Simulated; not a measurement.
# ε₂ of Cu₂O by PBE, r²SCAN and PBEsol

Cuprite (Cu₂O), cubic, space group Pn3̄m (No. 224), with a = 4.260 Å. The same cell was run with PBE, r²SCAN and PBEsol on 6 × 6 × 6 k-points, from independent transitions between the bands. The plot shows ε₂.

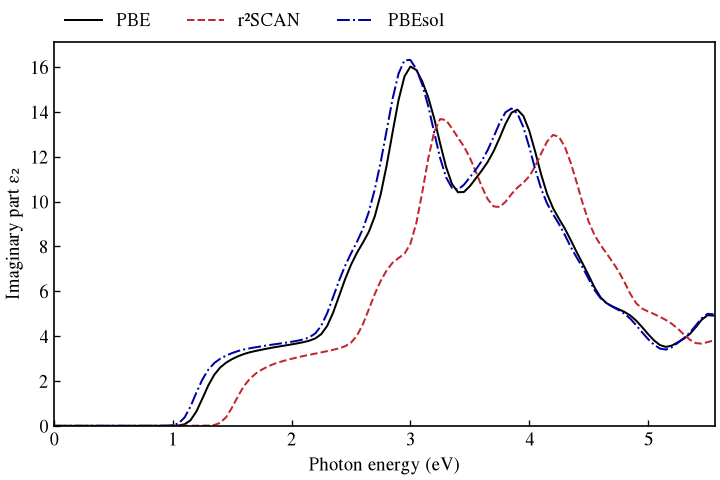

```
functional  smallest vertical gap (eV)    ε∞
       PBE                        0.53  9.57
    r²SCAN                        0.77  8.33
    PBEsol                        0.50  9.87
```

r²SCAN opens the widest vertical gap, 0.77 eV, 0.27 eV more than PBEsol, and has the lowest ε∞. Small bumps can be left over from the k-mesh. The attraction between electron and hole is left out; it would move strength to lower energies. Local fields are left out. All of these functionals as a rule give too small a gap.

Unless a measurement is named, the values are calculated.

Run times and hardware (SCF and optical response, Cu2O, 6 atoms, k-mesh 5×5×5, dense mesh 6×6×6), all on 4 threads of Arm Neoverse N1, shared host:

| level | cutoff | wall time |
| --- | --- | --- |
| PBE | 420 eV | 49 s |
| r2SCAN | 500 eV | 67 s |
| PBEsol | 420 eV | 49 s |
